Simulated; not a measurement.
# Run report: Ge2O4 (charge +1), single-point calculation

Ge2O4, charge +1, multiplicity 4, computed with UKS CAM-B3LYP-D4/def2-TZVP.

The geometry comes from this level: PBE-D4/def2-SVP.

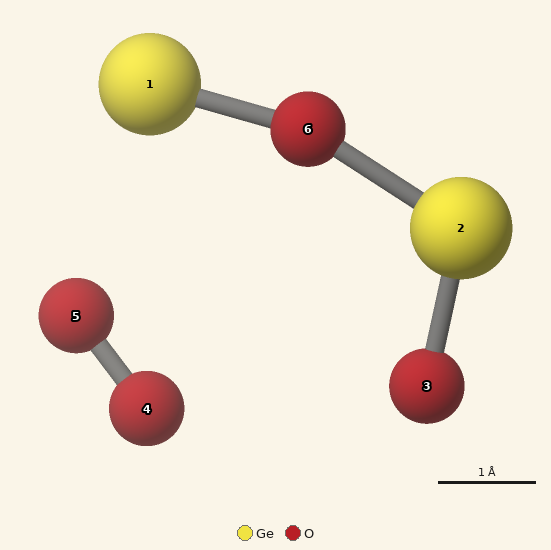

**Figure 1.** The structure as given in the input (ball-and-stick view, seen on its broad side; atoms are numbered from 1 in the order of the input). Sticks mark near contacts.

**Results in brief**

```tsv
quantity	value
outcome	converged
total energy	−121220.9373 eV
mean-field energy	−121220.7660 eV
dispersion energy	−0.1713 eV
⟨S²⟩	3.774
SCF solution under orbital rotations	stable
HOMO (either spin)	−14.26 eV
LUMO (either spin)	−8.29 eV
hardware	4 threads of Arm Neoverse V2, 23 GiB of memory available, shared host
wall time	20 s (CPU time 78 s)
peak memory	1.6 GiB
```

**Input**
```yaml
crystal:
  periodic: [false, false, false]
  atoms:
    - {symbol: Ge, position_ang: [-0.483366, 1.407289, -1.553017]}
    - {symbol: Ge, position_ang: [-1.546673, -0.281423, 1.415496]}
    - {symbol: O, position_ang: [-0.170620, -1.176832, 1.814865]}
    - {symbol: O, position_ang: [1.801869, -0.732076, -0.306073]}
    - {symbol: O, position_ang: [1.622100, 0.052023, -1.212629]}
    - {symbol: O, position_ang: [-1.223290, 0.731010, -0.158632]}
basis:
  gaussian: {orbitals: def2-TZVP, initial_orbitals: start.molden}
total_charge: 1
magnetization: {spin_polarized: true, initial_magnetization: 3}
hamiltonian: {xc: {name: CAM-B3LYP}, dispersion: d4}
scf: {omitted_lower_state_checks: [starts]}
output: {orbitals: {seedname: orbitals}}
```

Launched with:
```bash
dft run in.yaml --threads 4 --pin off --events-out ev --progress --plain --max-ram 4787MiB
```

**The program's output**
```
Functional definition: CAM-B3LYP
  name "CAM-B3LYP"
  cite "Yanai, Tew & Handy, Chem. Phys. Lett. 393, 51 (2004) doi:10.1016/j.cplett.2004.06.011"
  cite "Iikura, Tsuneda, Yanai & Hirao, J. Chem. Phys. 115, 3540 (2001) doi:10.1063/1.1383587"
  cite "Becke, Phys. Rev. A 38, 3098 (1988) doi:10.1103/PhysRevA.38.3098"
  cite "Lee, Yang & Parr, Phys. Rev. B 37, 785 (1988) doi:10.1103/PhysRevB.37.785"
  cite "Vosko, Wilk & Nusair, Can. J. Phys. 58, 1200 (1980) doi:10.1139/p80-159"
  parameter alpha = 0.19
  parameter beta = 0.46
  parameter omega = 0.33/bohr
  parameter ac = 0.81
  # Exact exchange under (alpha + beta erf(omega r))/r, Becke's under what is left of 1/r.
  exchange = (1 - alpha - beta)*b88_x + beta*b88_x_sr(omega) + alpha*exact_x + beta*exact_x_lr(omega)
  correlation = (1 - ac)*vwn5_c + ac*lyp_c
these checks for a lower state are left out or cut short: starts
1382 factors; their error is unknown
282 factors; integrals over basis functions are off by at most 1.7e-5 eV
mean field evaluation 1: about -121220.2479 eV, gradient 6.0e0 eV
mean field evaluation 2: about -121220.3371 eV, gradient 1.1e-1 eV
mean field evaluation 4: about -121220.7658 eV, gradient 6.5e-3 eV
mean field evaluation 8: about -121220.7658 eV, gradient 7.7e-5 eV
mean field -121220.76583501 eV, -4454.7809780503 hartree, gradient 4.5e-6 eV, S^2 3.773847; 0 other end points of the search recorded, 0 dependent functions left out
reference -121220.76595652 eV, -4454.7809825159 hartree; 49, 46 occupied and 171, 174 virtual orbitals, 1382 factors
Total energy: -121220.93728437 eV, -4454.7872786980 hartree
Checks for a lower state left out: starts
```

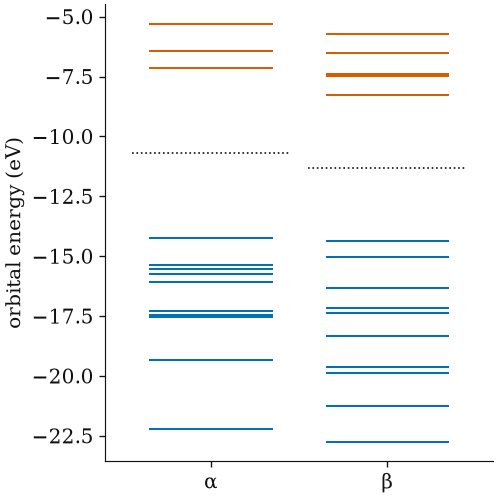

**Figure 2.** Orbital energies near the frontier for α and β spins; the dotted line parts filled from empty levels, and levels within 0.02 eV of each other stand side by side. α: highest filled −14.26 eV, lowest empty −7.16 eV, 7.10 eV apart; β: highest filled −14.38 eV, lowest empty −8.29 eV, 6.09 eV apart.
